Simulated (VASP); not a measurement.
## A VASP study of NbB2 (PBEsol): structure first, properties next

What structure and properties does PBEsol give NbB2, and how near are they to the measured ones? The steps: full relaxation (PBEsol), single point with fields (PBEsol), bands along the symmetry lines (PBEsol), density of states (PBEsol), vibrations at Γ (PBEsol) and core levels (PBEsol). The start is a cell from a database of measured crystal structures.

Program: VASP 6.6.1. Level of theory: PBEsol; plane waves and PAW (Nb_sv, B). Results are calculated unless marked as measured.

The experiments to compare with:

For NbB2, AlB2-type hexagonal (arc-melted polycrystal), “Evidence of unconventional superconductivity in the Ni-doped NbB2 system” (2018, arxiv:1810.09976) gives, by powder XRD, Rietveld: lattice constant a (a of stoichiometric NbB2) 3.1125 ± 0.0005 Å [as-cast arc-melted sample; Rietveld fit of modest quality (S = 4.21)]; lattice constant c (c of stoichiometric NbB2) 3.2653 ± 0.0004 Å [as-cast arc-melted sample; Rietveld fit of modest quality (S = 4.21)].

The database entry behind the starting cell differs from later determinations by our own check (an axis about 1.2 % long against later determinations), so it need not match the best structure at ambient conditions.

## (1) The starting structure

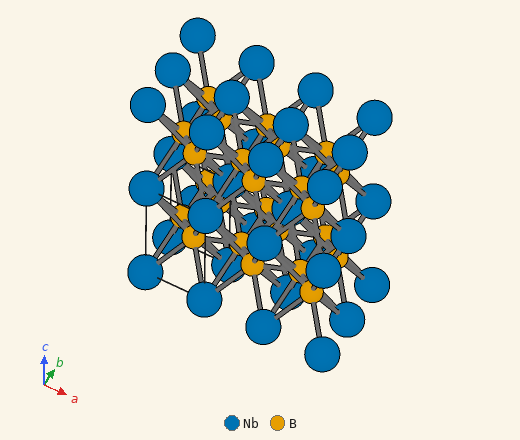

The cell as given, slightly off an axis (niobium blue, boron orange). 3×2×2 cells are drawn. Some periodic images of atoms are drawn too.

## (2) Full relaxation (PBEsol)

Properties are meant for the cell that this level of theory prefers, so cell and atoms are relaxed first (ISIF = 3) until forces and stress are small; EDIFFG sets the threshold. PBEsol restores the gradient expansion of exchange and is tuned for the cells of solids.

File INCAR:

```
SYSTEM = NbB2
PREC = Accurate
ENCUT = 420
EDIFF = 1E-06
NELM = 100
ISMEAR = 0
SIGMA = 0.05
LREAL = .FALSE.
ALGO = Normal
GGA = PS
NBANDS = 15
LORBIT = 11
LWAVE = .FALSE.
LCHARG = .FALSE.
KPAR = 2
IBRION = 2
NSW = 60
ISIF = 3
EDIFFG = -0.01
```

File POSCAR:

```
NbB2
1.0
    3.0860000000      0.0000000000      0.0000000000
   -1.5430000000      2.6725543961      0.0000000000
    0.0000000000      0.0000000000      3.3060000000
Nb B
1 2
Direct
    0.0000000000      0.0000000000      0.0000000000
    0.3333333333      0.6666666667      0.5000000000
    0.6666666667      0.3333333333      0.5000000000
```

File KPOINTS:

```
Automatic mesh
0
Gamma
7 7 6
0 0 0
```

PAW data sets: Nb_sv and B (PBE family, release 64).

Run with:

```
> mpirun -np 2 vasp_std
```

The log of the run:

```text
[banner, memory and clock lines left out]
running    2 mpi-ranks, on    1 nodes
 distrk:  each k-point on    1 cores,    2 groups
 distr:  one band on    1 cores,    1 groups

 POSCAR found type information on POSCAR NbB
 POSCAR found :  2 types and       3 ions
|                                                                             |
|               ----> ADVICE to this user running VASP <----                  |
|                                                                             |
|     You enforced a specific xc type in the INCAR file but a different       |
|     [... a line on the potential file left out ...]
|     I HOPE YOU KNOW WHAT YOU ARE DOING!                                     |
|                                                                             |

 LDA part: xc-table for (Slater+PW92), standard interpolation
 POSCAR, INCAR and KPOINTS ok, starting setup
 FFT: planning ... GRIDC
 FFT: planning ... GRID_SOFT
 FFT: planning ... GRID
 WAVECAR not read
 entering main loop
       N       E                     dE             d eps       ncg     rms          rms(c)
DAV:   1     0.117348887118E+03    0.11735E+03   -0.89229E+03   968   0.106E+03
DAV:   2    -0.255378003238E+02   -0.14289E+03   -0.13916E+03  1191   0.372E+02
DAV:   3    -0.305184069642E+02   -0.49806E+01   -0.48435E+01  1585   0.598E+01
DAV:   4    -0.306503078784E+02   -0.13190E+00   -0.13183E+00  1199   0.897E+00
DAV:   5    -0.306535156336E+02   -0.32078E-02   -0.32074E-02  1563   0.127E+00    0.123E+01
DAV:   6    -0.273572729160E+02    0.32962E+01   -0.12847E+01  1484   0.271E+01    0.311E+00
DAV:   7    -0.273855313137E+02   -0.28258E-01   -0.53163E-01  1204   0.576E+00    0.203E+00
DAV:   8    -0.273841079073E+02    0.14234E-02   -0.52831E-02  1667   0.213E+00    0.381E-01
DAV:   9    -0.273836381771E+02    0.46973E-03   -0.66528E-03  1535   0.694E-01    0.122E-01
DAV:  10    -0.273835160144E+02    0.12216E-03   -0.53338E-04  1273   0.224E-01    0.305E-02
DAV:  11    -0.273835191862E+02   -0.31717E-05   -0.34108E-05  1408   0.624E-02    0.149E-02
DAV:  12    -0.273835167817E+02    0.24045E-05   -0.68520E-06  1316   0.204E-02    0.217E-03
DAV:  13    -0.273835167740E+02    0.76614E-08   -0.41203E-07   711   0.728E-03
   1 F= -.27383517E+02 E0= -.27382412E+02  d E =-.273835E+02
 curvature:   0.00 expect dE= 0.000E+00 dE for cont linesearch  0.000E+00
 trial: gam= 0.00000 g(F)=  0.573E-49 g(S)=  0.130E-03 ort = 0.000E+00 (trialstep = 0.100E+01)
 search vector abs. value=  0.130E-03
 bond charge predicted
       N       E                     dE             d eps       ncg     rms          rms(c)
DAV:   1    -0.273841823945E+02   -0.66561E-03   -0.21945E-02  1184   0.191E+00    0.205E-01
DAV:   2    -0.273835896764E+02    0.59272E-03   -0.26312E-03  1286   0.608E-01    0.669E-02
DAV:   3    -0.273834987007E+02    0.90976E-04   -0.24970E-04  1695   0.135E-01    0.262E-02
DAV:   4    -0.273834958586E+02    0.28421E-05   -0.72292E-05  1665   0.587E-02    0.191E-02
DAV:   5    -0.273835008779E+02   -0.50193E-05   -0.78807E-06  1616   0.198E-02    0.781E-03
DAV:   6    -0.273835013639E+02   -0.48594E-06   -0.47795E-06  1554   0.132E-02
   2 F= -.27383501E+02 E0= -.27382366E+02  d E =0.154102E-04
 trial-energy change:    0.000015  1 .order    0.000009   -0.000130    0.000147
 step:   0.4324(harm=  0.4692)  dis= 0.00000  next Energy=   -27.383544 (dE=-0.275E-04)
 bond charge predicted
       N       E                     dE             d eps       ncg     rms          rms(c)
DAV:   1    -0.273837641626E+02   -0.26328E-03   -0.71188E-03  1177   0.108E+00    0.117E-01
DAV:   2    -0.273835691076E+02    0.19505E-03   -0.84485E-04  1307   0.345E-01    0.385E-02
DAV:   3    -0.273835398109E+02    0.29297E-04   -0.82920E-05  1703   0.777E-02    0.149E-02
DAV:   4    -0.273835402076E+02   -0.39677E-06   -0.21921E-05  1648   0.319E-02    0.107E-02
DAV:   5    -0.273835435678E+02   -0.33601E-05   -0.26897E-06  1380   0.119E-02    0.369E-03
DAV:   6    -0.273835445918E+02   -0.10240E-05   -0.16656E-06  1053   0.787E-03    0.889E-04
DAV:   7    -0.273835446901E+02   -0.98334E-07   -0.19196E-07   564   0.416E-03
   3 F= -.27383545E+02 E0= -.27382427E+02  d E =-.279161E-04
 curvature:  -0.23 expect dE=-0.243E-05 dE for cont linesearch -0.237E-07
 trial: gam= 0.05211 g(F)=  0.603E-49 g(S)=  0.104E-04 ort = 0.363E-05 (trialstep = 0.886E+00)
 search vector abs. value=  0.111E-04
 reached required accuracy - stopping structural energy minimisation
```

The job ended after 14 s (2 MPI ranks of AMD EPYC 7R43, shared host; peak memory 0.23 GiB).

The logs omit lines about the potential files and the build; timing stands in the text.

Parts of OUTCAR (step 2):

```text
ion  position               nearest neighbor table
   1  0.000  0.000  0.000-   2 2.43   3 2.43   2 2.43   3 2.43   3 2.43   3 2.43   2 2.43   2 2.43
                             3 2.43   3 2.43   2 2.43   2 2.43
   2  0.333  0.667  0.500-   3 1.78   3 1.78   3 1.78   1 2.43   1 2.43   1 2.43   1 2.43   1 2.43
                             1 2.43
   3  0.667  0.333  0.500-   2 1.78   2 1.78   2 1.78   1 2.43   1 2.43   1 2.43   1 2.43   1 2.43
                             1 2.43

  LATTYP: Found a hexagonal cell.
 ALAT       =     3.0860000000
 C/A-ratio  =     1.0712896954

 Subroutine GETGRP returns: Found 24 space group operations
 (whereof 24 operations were pure point group operations)

The static configuration has the point symmetry D_6h.

 Found     32 irreducible k-points:

   k-points           NKPTS =     32   k-points in BZ     NKDIM =     32   number of bands    NBANDS=     15

   dimension x,y,z NGX =    24 NGY =   24 NGZ =   24
   dimension x,y,z NGXF=    48 NGYF=   48 NGZF=   48

   ENCUT  =  420.0 eV  30.87 Ry    5.56 a.u.   5.16  5.16  5.52*2*pi/ulx,y,z

   NELECT =      19.0000    total number of electrons

 k-points in reciprocal lattice and weights: Automatic mesh
   0.00000000  0.00000000  0.00000000       0.003
   0.14285714 -0.00000000  0.00000000       0.020
   0.28571429 -0.00000000  0.00000000       0.020
   0.42857143 -0.00000000  0.00000000       0.020
   0.14285714  0.14285714  0.00000000       0.020
   0.28571429  0.14285714  0.00000000       0.041
   0.42857143  0.14285714  0.00000000       0.020
   0.28571429  0.28571429  0.00000000       0.020
   0.00000000  0.00000000  0.16666667       0.007
[...]
0.42857143  0.14285714  0.50000000       0.020
   0.28571429  0.28571429  0.50000000       0.020

 average (electrostatic) potential at core
       1 -76.4988       2 -20.7902       3 -20.7902

 E-fermi :  12.8176

 k-point     1 :       0.0000    0.0000    0.0000
  band No.  band energies     occupation
    ...
      5      -1.7224      2.00000
      6       8.2708      2.00000
      7       8.2774      2.00000
      8       8.2774      2.00000
      9       9.4536      2.00000
     10      13.9191      0.00000
     11      13.9191      0.00000
     12      15.8070      0.00000
     13      15.8070      0.00000
     14      16.9583      0.00000
    ...

 k-point     2 :       0.1429   -0.0000    0.0000
  band No.  band energies     occupation
    ...
      5      -1.3053      2.00000
      6       7.3195      2.00000
      7       8.3865      2.00000
      8       8.5600      2.00000
      9       8.8473      2.00000
     10      13.7183      0.00000
     11      14.1876      0.00000
     12      14.6919      0.00000
     13      14.7841      0.00000
     14      18.1694      0.00000
    ...

 k-point     3 :       0.2857   -0.0000    0.0000
  band No.  band energies     occupation
    ...
      5      -0.1710      2.00000
      6       5.4456      2.00000
      7       7.9403      2.00000
      8       8.4697      2.00000
      9       8.6912      2.00000
     10      13.3074      0.00000
     11      13.6588      0.00000
     12      14.4820      0.00000
     13      15.2057      0.00000
     14      18.7398      0.00000
    ...

  Total        0.0030930      0.0030930     -0.0250386      0.0000000      0.0000000      0.0000000
  in kB        0.1815756      0.1815756     -1.4699197      0.0000000      0.0000000      0.0000000
  external PRESSURE =      -0.3689228 kB  Pullay stress =       0.0000000 kB

  energy-cutoff  :      420.00
  volume of cell :       27.29
      direct lattice vectors                 reciprocal lattice vectors
     3.087359035  0.000000000  0.000000000     0.323901428  0.187004577 -0.000000000
    -1.543679518  2.673731355  0.000000000     0.000000000  0.374009153 -0.000000000
     0.000000000  0.000000000  3.306152351     0.000000000 -0.000000000  0.302466400

 POSITION                                       TOTAL-FORCE (eV/Angst)
 -----------------------------------------------------------------------------------
      0.00000      0.00000      0.00000         0.000000      0.000000     -0.000000
     -0.00000      1.78249      1.65308         0.000000     -0.000000      0.000000
      1.54368      0.89124      1.65308        -0.000000      0.000000     -0.000000
 -----------------------------------------------------------------------------------
    total drift:                               -0.000000      0.000000      0.000000

  FREE ENERGIE OF THE ION-ELECTRON SYSTEM (eV)
  ---------------------------------------------------
  free  energy   TOTEN  =       -27.3835446901 eV

  energy  without entropy=      -27.3813094671  energy(sigma->0) =      -27.38242708

 reached required accuracy - stopping structural energy minimisation

 total charge
# of ion       s       p       d       tot
------------------------------------------
    1        2.152   6.057   2.585  10.795
    2        0.666   1.305   0.000   1.972
    3        0.666   1.305   0.000   1.972
--------------------------------------------------
tot          3.485   8.668   2.585  14.738

[... 3 further parts left out ...]
```

CONTCAR:

```
NbB2
   1.00000000000000
     3.0873590354813216    0.0000000000000000    0.0000000000000000
    -1.5436795177406608    2.6737313553514968    0.0000000000000000
     0.0000000000000000    0.0000000000000000    3.3061523506035866
  Nb              B
     1     2
Direct
     0.0000000000000000    0.0000000000000000    0.0000000000000000
     0.3333333332999970    0.6666666667000030    0.5000000000000000
     0.6666666667000030    0.3333333332999970    0.5000000000000000
```

This run has no spin polarisation. Its electron count is odd, so without a moment it is a metal by construction. The k-mesh is coarse for a metal. The PAW data sets were made with PBE, which is usual practice but a small mismatch for other functionals. The run keeps the 24 symmetry operations of its start, so it cannot find a distortion of lower symmetry.

Little changed from the start: no atom moved by 0.005 Å and no cell edge by 0.1 %.

This step gave:

| Property | Result |
| --- | --- |
| electrons | 19 |
| bands | 15 |
| irreducible k-points | 32 |
| symmetry operations | 24 |
| free energy (TOTEN) | -27.38 eV |
| energy at zero smearing | -27.38 eV |
| Fermi energy | 12.82 eV |
| pressure | -0.03689 GPa |
| metallic | yes |
| SCF cycles over all ionic steps | 26 |

It ends with forces that vanish by symmetry and a pressure of -0.04 GPa. The volume lies +0.1 % from that of the database's start.

## (3) Single point with fields (PBEsol)

The relaxed cell gets a fresh self-consistent run, on a basis set for its own volume, to fix the density and to check the remaining stress.

Edit INCAR of step 2 so:

```diff
@@ -13,7 +13,5 @@
 LWAVE = .FALSE.
-LCHARG = .FALSE.
-KPAR = 2
-IBRION = 2
-NSW = 60
-ISIF = 3
-EDIFFG = -0.01
+LCHARG = .TRUE.
+ISIF = 2
+LELF = .TRUE.
+LVHAR = .TRUE.
```

File POSCAR:

```
NbB2
1.0
    3.0873590355      0.0000000000      0.0000000000
   -1.5436795177      2.6737313554      0.0000000000
    0.0000000000      0.0000000000      3.3061523506
Nb B
1 2
Direct
    0.0000000000      0.0000000000      0.0000000000
    0.3333333333      0.6666666667      0.5000000000
    0.6666666667      0.3333333333      0.5000000000
```

KPOINTS is that of step 2.

Run with:

```
> mpirun -np 2 vasp_std
```

The log of the run:

```text
[banner, memory and clock lines left out]
running    2 mpi-ranks, on    1 nodes
 distrk:  each k-point on    2 cores,    1 groups
 distr:  one band on    1 cores,    2 groups

 POSCAR found type information on POSCAR NbB
 POSCAR found :  2 types and       3 ions
 [... a notice as in an earlier step ...]

 LDA part: xc-table for (Slater+PW92), standard interpolation
|                                                                             |
|           W    W    AA    RRRRR   N    N  II  N    N   GGGG   !!!           |
|           W    W   A  A   R    R  NN   N  II  NN   N  G    G  !!!           |
|           W    W  A    A  R    R  N N  N  II  N N  N  G       !!!           |
|           W WW W  AAAAAA  RRRRR   N  N N  II  N  N N  G  GGG   !            |
|           WW  WW  A    A  R   R   N   NN  II  N   NN  G    G                |
|           W    W  A    A  R    R  N    N  II  N    N   GGGG   !!!           |
|                                                                             |
|     The number of bands has been changed from the values supplied in        |
|     The orbitals not found in the WAVECAR file will be initialized with     |
|     random numbers, which is usually adequate. For correlated               |
|     calculations, however, you should redo the groundstate calculation.     |
|     I found NBANDS = 15. Now, NBANDS = 16.                                  |
|                                                                             |

 POSCAR, INCAR and KPOINTS ok, starting setup
 FFT: planning ... GRIDC
 FFT: planning ... GRID_SOFT
 FFT: planning ... GRID
 WAVECAR not read
 entering main loop
       N       E                     dE             d eps       ncg     rms          rms(c)
DAV:   1     0.110888504219E+03    0.11089E+03   -0.87865E+03  1032   0.100E+03
DAV:   2    -0.262362333620E+02   -0.13712E+03   -0.13315E+03  1312   0.345E+02
DAV:   3    -0.304870845363E+02   -0.42509E+01   -0.41930E+01  1528   0.534E+01
DAV:   4    -0.306472529867E+02   -0.16017E+00   -0.16007E+00  1328   0.978E+00
DAV:   5    -0.306504848826E+02   -0.32319E-02   -0.32316E-02  1640   0.122E+00    0.123E+01
DAV:   6    -0.273619836553E+02    0.32885E+01   -0.12117E+01  1592   0.254E+01    0.305E+00
DAV:   7    -0.273861833493E+02   -0.24200E-01   -0.48443E-01  1256   0.539E+00    0.207E+00
DAV:   8    -0.273845232664E+02    0.16601E-02   -0.50815E-02  1680   0.197E+00    0.273E-01
DAV:   9    -0.273837097764E+02    0.81349E-03   -0.72714E-03  1488   0.706E-01    0.130E-01
DAV:  10    -0.273836292899E+02    0.80487E-04   -0.54528E-04  1384   0.209E-01    0.443E-02
DAV:  11    -0.273836318861E+02   -0.25962E-05   -0.29963E-05  1448   0.542E-02    0.178E-02
DAV:  12    -0.273836289909E+02    0.28952E-05   -0.12996E-05  1456   0.288E-02    0.190E-03
DAV:  13    -0.273836289734E+02    0.17525E-07   -0.61083E-07   744   0.721E-03
   1 F= -.27383629E+02 E0= -.27382512E+02  d E =-.223421E-02
```

The job ended after 8 s (2 MPI ranks; peak memory 0.18 GiB; 15 s of CPU time).

From OUTCAR (step 3):

```text
  LATTYP: Found a hexagonal cell.
 ALAT       =     3.0873590355
 C/A-ratio  =     1.0708674672

The static configuration has the point symmetry D_6h.

 Found     32 irreducible k-points:

   k-points           NKPTS =     32   k-points in BZ     NKDIM =     32   number of bands    NBANDS=     16

   NELECT =      19.0000    total number of electrons

 E-fermi :  12.8176

 k-point     1 :       0.0000    0.0000    0.0000
  band No.  band energies     occupation
    ...
      5      -1.7225      2.00000
      6       8.2708      2.00000
      7       8.2774      2.00000
      8       8.2774      2.00000
      9       9.4535      2.00000
     10      13.9192      0.00000
     11      13.9192      0.00000
     12      15.8070      0.00000
     13      15.8070      0.00000
     14      16.9582      0.00000
    ...

 k-point     2 :       0.1429    0.0000    0.0000
  band No.  band energies     occupation
    ...
      5      -1.3053      2.00000
      6       7.3195      2.00000
      7       8.3864      2.00000
      8       8.5601      2.00000
      9       8.8473      2.00000
     10      13.7184      0.00000
     11      14.1876      0.00000
     12      14.6919      0.00000
     13      14.7842      0.00000
     14      18.1693      0.00000
    ...

  Total        0.0030176      0.0030176     -0.0254442      0.0000000     -0.0000000      0.0000000
  in kB        0.1771512      0.1771512     -1.4937279      0.0000000     -0.0000000      0.0000000
  external PRESSURE =      -0.3798085 kB  Pullay stress =       0.0000000 kB

  energy-cutoff  :      420.00
  volume of cell :       27.29
      direct lattice vectors                 reciprocal lattice vectors
     3.087359036  0.000000000  0.000000000     0.323901428  0.187004577  0.000000000
    -1.543679518  2.673731355  0.000000000     0.000000000  0.374009153  0.000000000
     0.000000000  0.000000000  3.306152351     0.000000000  0.000000000  0.302466400

 POSITION                                       TOTAL-FORCE (eV/Angst)
 -----------------------------------------------------------------------------------
      0.00000      0.00000      0.00000        -0.000000     -0.000000     -0.000000
     -0.00000      1.78249      1.65308        -0.000000      0.000000     -0.000000
      1.54368      0.89124      1.65308         0.000000     -0.000000      0.000000
 -----------------------------------------------------------------------------------
    total drift:                               -0.000000      0.000000      0.000000

  FREE ENERGIE OF THE ION-ELECTRON SYSTEM (eV)
  ---------------------------------------------------
  free  energy   TOTEN  =       -27.3836289734 eV

  energy  without entropy=      -27.3813947666  energy(sigma->0) =      -27.38251187

[... 5 parts as in an earlier step ...]

[... 6 further parts left out ...]
```

This step gave:

* SCF cycles: 13
* bands: 16
* pressure: -0.03798 GPa

Valence electrons inside each PAW sphere by angular momentum. Sphere charges, by row:

| atom | s (e) | p (e) | d (e) | tot (e) |
| --- | --- | --- | --- | --- |
| Nb1 | 2.152 | 6.057 | 2.585 | 10.79 |
| B2 | 0.666 | 1.305 | 0 | 1.972 |
| B3 | 0.666 | 1.305 | 0 | 1.972 |

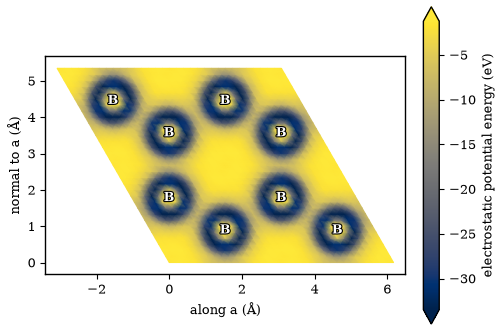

Electrostatic potential energy in the ab plane at fractional z = 0.500, with atoms of B within 0.2 Å of it. With pseudopotentials it is smooth inside the atoms' cores, unlike the true potential.

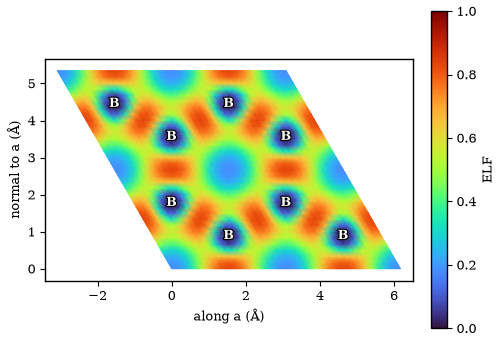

ELF in the ab plane at fractional z = 0.500, with atoms of B within 0.2 Å of it. It is the smooth field of the valence electrons, not physical close to the nuclei.

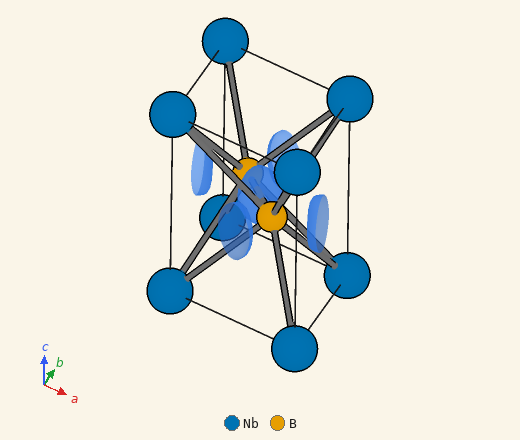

Surface of ELF = 0.76.

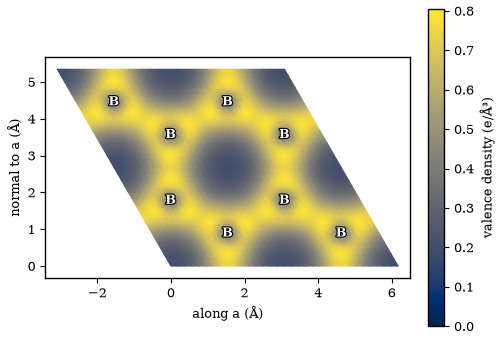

Valence density in the ab plane at fractional z = 0.500, with atoms of B within 0.2 Å of it. It is the smooth field of the valence electrons, not physical close to the nuclei.

In this run the pressure is -0.04 GPa, small enough to go on.

(Continued in part 2 of 4.)

[Lines on the potential files, build, host, timing and source positions are cut from VASP's logs without a mark.]

[Logs are printed without paths, hosts, clocks, repeated set-up lines and the standing remarks that a program may print on its own settings, such as how far it seeks lower states.]

[Hosts, paths, dates, database ids (printed as entryN), source tags and the programs' standing remarks are cut or masked in the printed files.]

[A measured line is paired with the nearest computed mode of its activity, which favours agreement.]

[In band tables of VASP the shares of atoms and orbitals are scaled to a sum of 1 inside the atoms' spheres.]
